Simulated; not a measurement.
# Bands by layer and vacuum level of bilayer T-CdBr2, part 4 of 4

How far below the vacuum do the levels of bilayer T-CdBr2 lie, and where along the normal do they sit? Spin–orbit coupling is left out of the bands unless a step names it.

DFT, LDA, plane-wave PAW, default files, scalar-relativistic.

So far, gap on the k-mesh (eV): step 2 (the crystal that the slab is cut from) 2.53.

## 5. Before relaxation

The unrelaxed cell shows how much of the result comes from relaxation.

input.yaml reads:

```yaml
crystal:
  lattice:
    - [3.985, 0.0, 0.0]
    - [-1.9925, 3.451111234, 0.0]
    - [0.0, 0.0, 24.42075]
  atoms:
    - { symbol: Br, position: [0.333333333, 0.666666667, 0.692884125] }
    - { symbol: Cd, position: [0.666666667, 0.333333333, 0.628589417] }
    - { symbol: Br, position: [0.0, 0.0, 0.564294708] }
    - { symbol: Br, position: [0.666666667, 0.333333333, 0.435705292] }
    - { symbol: Cd, position: [0.333333333, 0.666666667, 0.371410583] }
    - { symbol: Br, position: [0.0, 0.0, 0.307115875] }
kpoints:
  mp_grid: { grid: [12, 12, 1] }
scf:
  occupations: { method: fermi_dirac, width: 0.02 }
  n_extra_bands: 11
hamiltonian:
  xc: lda
  pseudopotentials: { kind: paw }
output:
  forces: true
  write_potential: true
  volumetric_format: []
  efg: { contact_densities: true }
  dos:
    projected: true
    de: 0.05
    e_range: [-30, 12]
    method: { smearing: { sigma: 0.12, scheme: gaussian } }
  eigenstates:
    kpoints:
      - [0.33333333, 0.33333333, 0.0]
      - [0.31666667, 0.31666667, 0.0]
      - [0.3, 0.3, 0.0]
      - [0.28333333, 0.28333333, 0.0]
      - [0.26666667, 0.26666667, 0.0]
      - [0.25, 0.25, 0.0]
      # [... 40 more points ...]
      - [0.36666667, 0.26666667, 0.0]
      - [0.35, 0.3, 0.0]
    e_range: [-8.0, 6.0]
    unfold:
      supercell_matrix: [[1, 0, 0], [0, 1, 0], [0, 0, 1]]
      layers:
        axis: 3
        edges: [0.143321, 0.403558, 0.403658, 0.596342, 0.596442, 0.856679]
```

Launch:

```bash
> dft run input.yaml --threads 4 --pin off --max-ram 12288MiB --backend cpu --events-out ev --progress --plain --runs-dir out
```

Numbers of over 12 decimals in the logs are rounded to 6 here.

The program printed:

```text
[...]
Crystal: 6 atoms, lattice volume = 335.851 Å³
Basis set: ecut = 420 eV, 6609 PW (Γ)
Bands: 45, of which v1, the nominal top of the filled ones, is band 34 counted from 1 (33 counted from 0)
Symmetry: 6 space group operations
[...]
k-points: 19 of 144 (time reversal used)
[...]
SCF iter   1: F=—  HF=-27015.978214 eV  |F-HF|=—  |Δ(HF+E_count)|=         —  Δρ=4.67e-3  dr2=5.38e-2  ethr=1.77e-3  ⟨swp⟩=12.5  Hψ=4918  notcnv=0  defer=8
[...]
SCF iter   7: F=-27015.965227 eV  HF=-27015.965227 eV  |F-HF|=1.09e-8  |Δ(HF+E_count)|=   1.75e-7  Δρ=3.83e-6  dr2=4.80e-8  ethr=1.47e-10  ⟨swp⟩=20.8  Hψ=7637  notcnv=0
SCF 1 converged in 7 iterations: F = -27015.965227 eV  dr2 = 4.80e-8
[...]
SCF converged after 7 iterations
Free energy (F): -27015.965227 eV
[...]
Internal energy: -27015.965227 eV  (E = F + TS)
E sigma→0 (E₀):  -27015.965227 eV
Fermi energy:    -0.114194 eV
[...]
--- Forces (eV/Å), atoms counted from 1 ---
  atom   1  Br    -0.00000000    -0.00000000    -0.36740940
  atom   2  Cd    -0.00000000    -0.00000000     0.00375169
  atom   3  Br     0.00000000     0.00000000     0.31357637
  atom   4  Br     0.00000000     0.00000000    -0.31335080
  atom   5  Cd     0.00000000     0.00000000    -0.00340604
  atom   6  Br    -0.00000000    -0.00000000     0.36674795
  max |Σ_I F_I| component: 9.02e-5 eV/Å
[...]
atom   1  Br V_zz =    -4.979958   η = 0.0000   by run symmetry: allowed
            electrostatic potential = -4901.274693 V   contact ρ = 291869.306497 e/Å³
  atom   2  Cd V_zz =    +0.675535   η = 0.0000   by run symmetry: allowed
            electrostatic potential = -7696.321629 V   contact ρ = 1031694.974297 e/Å³
  atom   3  Br V_zz =    -4.494671   η = 0.0000   by run symmetry: allowed
            electrostatic potential = -4901.254229 V   contact ρ = 291869.951902 e/Å³
  atom   4  Br V_zz =    -4.417246   η = 0.0000   by run symmetry: allowed
            electrostatic potential = -4901.257542 V   contact ρ = 291869.943669 e/Å³
  atom   5  Cd V_zz =    +0.661382   η = 0.0000   by run symmetry: allowed
            electrostatic potential = -7696.324243 V   contact ρ = 1031694.988386 e/Å³
  atom   6  Br V_zz =    -4.928544   η = 0.0000   by run symmetry: allowed
            electrostatic potential = -4901.275486 V   contact ρ = 291869.303299 e/Å³
--- Band table (eV; the first three rows and the last of 19) ---
  k-point 0: bands = [... 30 lower, -1.6167, -1.6167, -1.5502, -1.5502, 1.2738, 1.9309, 3.5340, 3.5845, ... 7 higher]
  k-point 1: bands = [... 30 lower, -1.7792, -1.7439, -1.6285, -1.5534, 1.5474, 2.0931, 3.8241, 3.8620, ... 7 higher]
  k-point 2: bands = [... 30 lower, -2.1881, -1.8139, -1.6622, -1.5674, 2.0974, 2.3850, 4.3584, 4.4348, ... 7 higher]
  k-point 18: bands = [... 30 lower, -2.2224, -2.0331, -2.0303, -1.8401, 2.6550, 2.6785, 5.4664, 5.6686, ... 7 higher]
```

Run time: 26 s. Hardware: 4 threads of Arm Neoverse V1, shared host; peak memory 0.89 GiB; 1.7 min of CPU time.

This step gave:

| Quantity | Value |
| --- | --- |
| free energy | -27015.9652 eV |
| Fermi energy | -0.1142 eV |
| gap on the k-mesh | 2.824 eV |
| share of occupied states in no projected shell | 0.0081 of the occupied states in the window |
| ionisation potential, upper face | 7.358 eV |
| upper vacuum level less the lowest empty level (Kohn–Sham affinity) | 4.534 eV |
| ionisation potential, lower face | 7.358 eV |

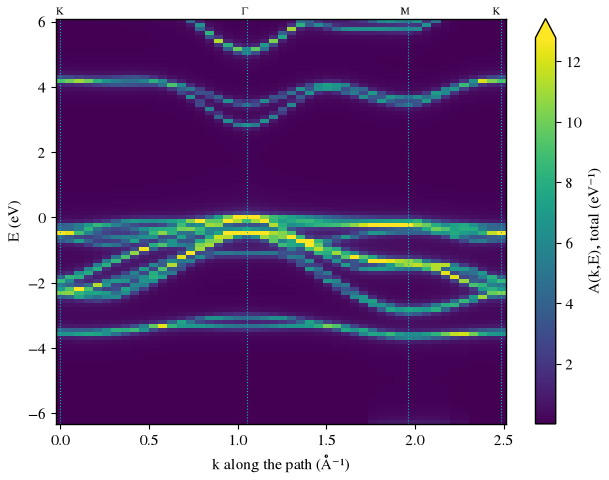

A(k,E), total over k along the path and E. Zero: valence-band maximum.

Peaks of A(k,E) at the labelled points: for each region the eleven nearest the zero at most, each over 6 % of that point's highest, and the highest may be left out; weight and spread sum the levels within three half widths or 0.3 eV, so near peaks share levels. Peaks of the spectral function, the first 40 of 83 rows:

| point | weight on | E (eV) | A (1/eV) | weight near the peak | rms spread of levels (eV) |
| --- | --- | --- | --- | --- | --- |
| K | total | -3.5 | 12.55 | 2 | 0.005 |
| K | total | -2.38 | 9.343 | 4 | 0.089 |
| K | total | -2.28 | 14.48 | 4 | 0.089 |
| K | total | -2.14 | 8.62 | 6 | 0.181 |
| K | total | -1.92 | 13.37 | 3 | 0.102 |
| K | total | -0.66 | 7.25 | 3 | 0.09 |
| K | total | -0.48 | 13.55 | 4 | 0.135 |
| K | total | -0.28 | 7.185 | 3 | 0.09 |
| K | total | 4.22 | 12.08 | 2 | 0.012 |
| K | top | -3.5 | 3.919 | 0.637 | 0 |
| K | top | -2.38 | 2.911 | 1.295 | 0.098 |
| K | top | -2.28 | 3.948 | 1.295 | 0.098 |
| K | top | -2.14 | 3.407 | 1.803 | 0.173 |
| K | top | -1.92 | 3.468 | 0.948 | 0.108 |
| K | top | -0.66 | 2.112 | 0.972 | 0.086 |
| K | top | -0.48 | 4.604 | 1.21 | 0.125 |
| K | top | -0.28 | 1.792 | 0.926 | 0.084 |
| K | top | 4.24 | 4.333 | 0.695 | 0.002 |
| K | middle | -3.5 | 4.488 | 0.715 | 0.005 |
| K | middle | -2.38 | 3.945 | 1.536 | 0.086 |
| K | middle | -2.28 | 5.673 | 1.536 | 0.086 |
| K | middle | -2.14 | 2.904 | 2.395 | 0.187 |
| K | middle | -1.92 | 5.699 | 1.167 | 0.095 |
| K | middle | -0.66 | 2.545 | 1.144 | 0.087 |
| K | middle | -0.48 | 5.418 | 1.587 | 0.134 |
| K | middle | -0.28 | 3.142 | 1.245 | 0.092 |
| K | middle | 4.22 | 3.681 | 0.609 | 0.012 |
| Γ | total | -3.34 | 6.529 | 1 | 0 |
| Γ | total | -3.02 | 6.383 | 1 | 0 |
| Γ | total | -1.12 | 6.375 | 1 | 0 |
| Γ | total | -0.48 | 24.27 | 5 | 0.03 |
| Γ | total | -0.04 | 18.23 | 4 | 0.033 |
| Γ | total | 2.82 | 6.269 | 1 | 0 |
| Γ | total | 3.48 | 6.363 | 1 | 0 |
| Γ | total | 5.12 | 10.14 | 2 | 0.025 |
| Γ | top | -3.34 | 2.059 | 0.314 | 0 |
| Γ | top | -3.02 | 2.39 | 0.376 | 0 |
| Γ | top | -1.12 | 1.981 | 0.312 | 0 |
| Γ | top | -0.46 | 6.6 | 1.348 | 0.03 |
| Γ | top | -0.06 | 5.582 | 1.159 | 0.033 |

Maxima picked by a test of local sharpness, so broad peaks and shoulders can be missing; peaks within 0.45 eV of a curve's cut are left out. Valence peaks, by row:

| photon energy (eV) | binding energy (eV) | height (% of the maximum within 13 eV) | main shell | its share (%) |
| --- | --- | --- | --- | --- |
| 21.2 | 6.714 | 97.27 | Cd 4d | 91.45 |
| 21.2 | 3.464 | 38.28 | Br 4p | 98.55 |
| 21.2 | 2.464 | 34.49 | Br 4p | 99.18 |
| 21.2 | 1.414 | 70.6 | Br 4p | 99.49 |
| 21.2 | 0.314 | 100 | Br 4p | 98.77 |
| 150 | 13.31 | 50.79 | Br 4s | 97.75 |
| 150 | 6.714 | 100 | Cd 4d | 97.23 |
| 150 | 3.464 | 12.16 | Br 4p | 72.09 |
| 150 | 1.414 | 16.89 | Br 4p | 97.38 |
| 150 | 0.314 | 24.27 | Br 4p | 94.4 |
| 1487 | 13.31 | 20.39 | Br 4s | 95.43 |
| 1487 | 6.714 | 100 | Cd 4d | 98.73 |
| 1487 | 3.464 | 6.056 | Br 4p | 70.9 |
| 1487 | 1.414 | 8.319 | Br 4p | 95.57 |
| 1487 | 0.314 | 12.63 | Br 4p | 89.23 |
| 2984 | 13.31 | 40.39 | Br 4s | 97.28 |
| 2984 | 6.714 | 100 | Cd 4d | 97.97 |
| 2984 | 3.464 | 9.313 | Br 4p | 66.68 |
| 2984 | 1.414 | 11.92 | Br 4p | 96.31 |
| 2984 | 0.314 | 17.68 | Br 4p | 92.21 |
| 5415 | 13.31 | 83.64 | Br 4s | 98.25 |
| 5415 | 6.714 | 100 | Cd 4d | 96.66 |
| 5415 | 3.464 | 15.02 | Br 4p | 58.81 |
| 5415 | 1.414 | 16.91 | Br 4p | 96.54 |
| 5415 | 0.314 | 24.63 | Br 4p | 94.26 |

The planar mean, electrostatic potential oscillates, so the rows of the table below give means over windows of 2.5 Å about each position, cut where the curve ends. Its maxima inside the range that stand out by 2 % of the span (Å: eV): 8.4: -0.766, 9.8: -0.716, 12.2: 6.88, 14.7: -0.718, 16.0: -0.767. Its minima: 7.6: -6.07, 9.1: -2.74, 10.6: -6.11, 13.8: -6.11, 15.3: -2.74, 16.8: -6.07.

From the valence-band maximum. The planar mean, electrostatic potential by z; means over each step:

| z (Å) | planar mean, electrostatic potential (eV) |
| --- | --- |
| 0.0 | 7.36 |
| 2.5 | 7.36 |
| 5.0 | 7.26 |
| 7.5 | -1.05 |
| 10.0 | -2.88 |
| 12.5 | 3.40 |
| 15.0 | -2.43 |
| 17.5 | 0.852 |
| 20.0 | 7.34 |
| 22.5 | 7.36 |

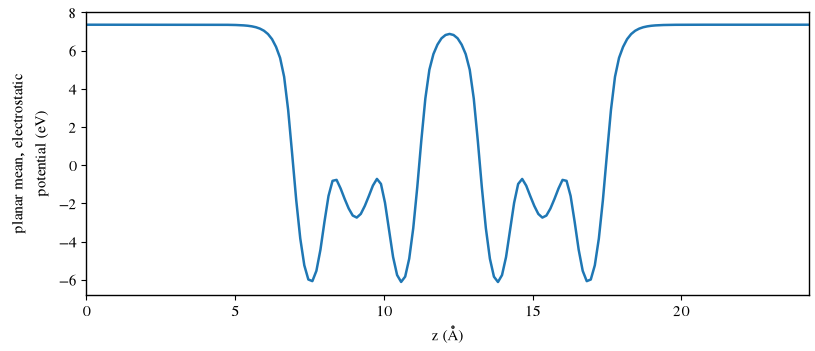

Planar mean, electrostatic potential against z.

Spectra as before, but with a recipe of its own (widths, and in some runs the light), which changes peak heights and what is resolved: Gaussian 0.3 eV, Lorentzian 0.1 eV plus 0 times the binding energy, unpolarised light, analyser at 54.7°, emission 30° from the normal, Fermi edge at 300 K; some photon energies differ too.

Levels are drawn here with a half width of 0.05 eV, so heights of A(k,E) don't compare between steps with other widths.

The two runs compared:

| quantity | this run | base run | difference |
| --- | --- | --- | --- |
| ionisation potential, upper face (eV) | 7.3584 | 7.1219 | 0.236 |
| upper vacuum level less the lowest empty level (Kohn–Sham affinity) (eV) | 4.5344 | 4.1151 | 0.419 |
| gap on the k-mesh (eV) | 2.8240 | 3.0068 | -0.183 |

The two runs differ clearly in the upper vacuum level less the lowest empty level (Kohn–Sham affinity): 4.53 eV against 4.12 eV.

## 6. Maps in the surface zone

Analysers record intensity over the zone at fixed energy, so the same weights are taken on a square grid of wave vectors.

input.yaml reads:

```yaml
crystal:
  lattice:
    - [3.8430110155, 0.0, 0.0]
    - [-1.9215055077, 3.3281451664, 0.0]
    - [0.0, 0.0, 24.42075]
  atoms:
    - { symbol: Br, position: [0.3333333333, 0.6666666667, 0.6850230705] }
    - { symbol: Cd, position: [0.6666666667, 0.3333333333, 0.6208770774] }
    - { symbol: Br, position: [0.0, 0.0, 0.5569242218] }
    - { symbol: Br, position: [0.6666666667, 0.3333333333, 0.4430390501] }
    - { symbol: Cd, position: [0.3333333333, 0.6666666667, 0.3791496924] }
    - { symbol: Br, position: [0.0, 0.0, 0.3149868878] }
kpoints:
  mp_grid: { grid: [12, 12, 1] }
scf:
  occupations: { method: fermi_dirac, width: 0.02 }
  n_extra_bands: 10
hamiltonian:
  xc: lda
  pseudopotentials: { kind: paw }
output:
  forces: true
  write_potential: true
  volumetric_format: []
  eigenstates:
    kpoints:
      - [0.309465, -0.2527534, 0.0]
      - [0.3957819, -0.2959118, 0.0]
      - [0.4820987, -0.3390702, 0.0]
      - [-0.4315844, -0.3822287, 0.0]
      - [-0.3452675, -0.4253871, 0.0]
      - [-0.2589506, -0.4685455, 0.0]
      # [... 74 more points ...]
      - [-0.0863169, 0.0431584, 0.0]
      - [0.0, 0.0, 0.0]
    e_range: [-3.0, 1.5]
    unfold:
      supercell_matrix: [[1, 0, 0], [0, 1, 0], [0, 0, 1]]
      layers:
        axis: 3
        edges: [0.151192, 0.411094, 0.411194, 0.5888, 0.5889, 0.848818]
```

The program printed:

```text
[...]
Crystal: 6 atoms, lattice volume = 312.344 Å³
Basis set: ecut = 420 eV, 6093 PW (Γ)
Bands: 44, of which v1, the nominal top of the filled ones, is band 34 counted from 1 (33 counted from 0)
Symmetry: 6 space group operations
[...]
k-points: 19 of 144 (time reversal used)
[...]
SCF iter   1: F=—  HF=-27016.017401 eV  |F-HF|=—  |Δ(HF+E_count)|=         —  Δρ=4.78e-3  dr2=4.74e-2  ethr=1.77e-3  ⟨swp⟩=12.1  Hψ=4746  notcnv=0  defer=3
[...]
SCF iter   7: F=-27016.006109 eV  HF=-27016.006109 eV  |F-HF|=4.07e-10  |Δ(HF+E_count)|=   8.09e-8  Δρ=4.30e-6  dr2=5.97e-8  ethr=1.47e-10  ⟨swp⟩=19.0  Hψ=7551  notcnv=0
SCF 1 converged in 7 iterations: F = -27016.006109 eV  dr2 = 5.97e-8
[...]
SCF converged after 7 iterations
Free energy (F): -27016.006109 eV
[...]
Internal energy: -27016.006109 eV  (E = F + TS)
E sigma→0 (E₀):  -27016.006109 eV
Fermi energy:    0.622698 eV
[...]
--- Forces (eV/Å), atoms counted from 1 ---
  atom   1  Br    -0.00000000     0.00000000     0.08098559
  atom   2  Cd    -0.00000000     0.00000000     0.05090107
  atom   3  Br     0.00000000    -0.00000000     0.01645077
  atom   4  Br     0.00000000    -0.00000000    -0.01406373
  atom   5  Cd     0.00000000    -0.00000000    -0.05350823
  atom   6  Br     0.00000000     0.00000000    -0.08077190
  max |Σ_I F_I| component: 6.44e-6 eV/Å
--- Band table (eV; the first three rows and the last of 19) ---
  k-point 0: bands = [... 30 lower, -1.0199, -1.0199, -0.8995, -0.8995, 2.1073, 2.9500, 4.2238, 4.2336, ... 6 higher]
  k-point 1: bands = [... 30 lower, -1.2119, -1.1438, -1.0469, -0.9106, 2.4250, 3.1187, 4.5303, 4.5689, ... 6 higher]
  k-point 2: bands = [... 30 lower, -1.7005, -1.2023, -1.1116, -0.9383, 3.0466, 3.3831, 5.1031, 5.1696, ... 6 higher]
  k-point 18: bands = [... 30 lower, -1.9033, -1.6055, -1.5830, -1.2739, 3.4354, 3.4914, 5.9681, 6.2081, ... 6 higher]
```

Elapsed: 36 s, on 4 threads; peak memory 0.88 GiB; 2.4 min of CPU time.

Numbers from this step:

| Quantity | Value |
| --- | --- |
| free energy | -27016.0061 eV |
| Fermi energy | 0.6227 eV |
| gap on the k-mesh | 3.007 eV |
| ionisation potential, upper face | 7.122 eV |
| upper vacuum level less the lowest empty level (Kohn–Sham affinity) | 4.115 eV |
| ionisation potential, lower face | 7.122 eV |

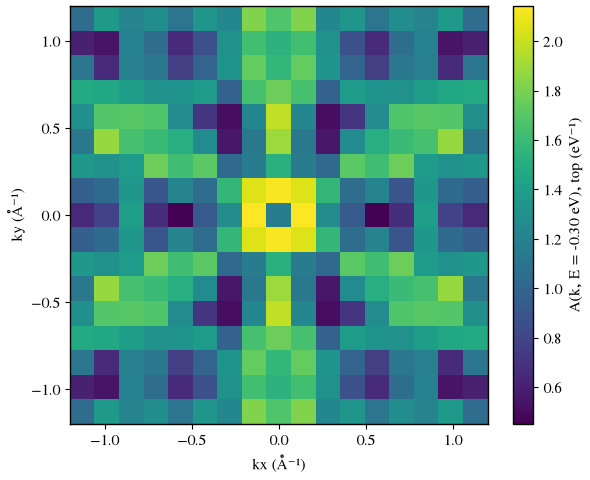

A(k, E = -0.30 eV), top over kx and ky. Zero: valence-band maximum; centre [0, 0, 0]; axes [1, 0, 0], [0, 1, 0].

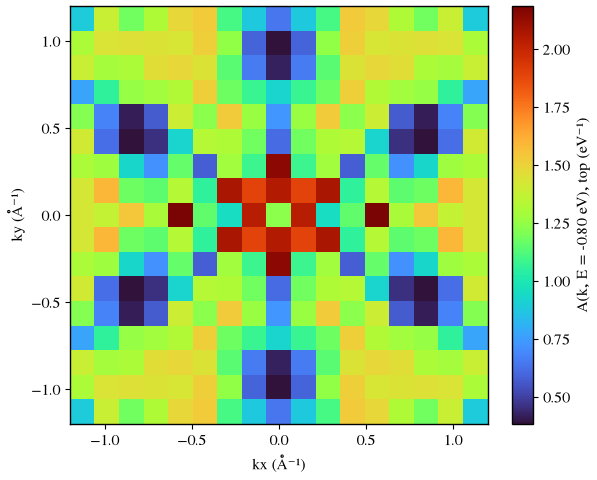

A(k, E = -0.80 eV), top over kx and ky. Zero: valence-band maximum; centre [0, 0, 0]; axes [1, 0, 0], [0, 1, 0].

Levels are drawn here with a half width of 0.1 eV, so heights of A(k,E) don't compare between steps with other widths.

In the map at -0.30 eV the intensity peaks 0.14 Å⁻¹ from the map's centre (the map runs past the first zone), and 93 % of the points pass 30 % of that peak; the grid step of 0.14 Å⁻¹ is coarse against sharp contours.

## 7. Summary of results

```yaml
ionisation_potential: 7.12 eV
electron_affinity_kohn_sham: 4.12 eV
```

**Reading.** The valence top of bilayer T-CdBr2 lies 7.12 eV below the vacuum and the lowest empty level 4.12 eV. The gap on the path is direct at Γ. The scalar-relativistic gap is 0.48 eV wider than in the crystal as given, the usual direction, since the bands that disperse along the stacking narrow in few sheets; relaxation of the sheet may add to it. At 21.2 eV the valence spectrum has its highest listed peaks within 10.8 eV at 0.5 eV (Br 4p), 1.7 eV (Br 4p), 3.8 eV (Br 4p) and 6.9 eV (Cd 4d). At 1486.7 eV the valence spectrum has its highest listed peak within 13 eV at 6.9 eV (Cd 4d). The shell named is the one with most of the intensity, cross sections included, not always the one with most states there. In the main run, from 1486.7 eV towards hard X-rays the Br 4s share grows by 33 points, as its cross section falls more slowly with photon energy than those of the shells it gains on. With the starting cell and positions, the ionisation potential moves from 7.12 to 7.36 eV. Semilocal functionals put filled localised shells such as Cd 4d too near the top of the filled states. The slab is slightly polar and has no dipole correction: the values for both faces are one reading in the middle of a sloping vacuum, and the faces differ by about 0.02 eV. Spin–orbit coupling is left out, which matters for the heavy atoms here. The affinity uses the Kohn–Sham gap, which is too small, so the true affinity is lower and the true ionisation potential usually higher.

[Logs are printed without paths, hosts, clocks, repeated set-up lines and the standing remarks that a program may print on its own settings, such as how far it seeks lower states.]

[Hosts, paths, dates, database ids (printed as entryN), source tags and the programs' standing remarks are cut or masked in the printed files.]

[Maps of the electrostatic potential energy from the program leave out the sawtooth potential of an applied field or a dipole correction, so their vacuum need not be flat; work functions include it.]
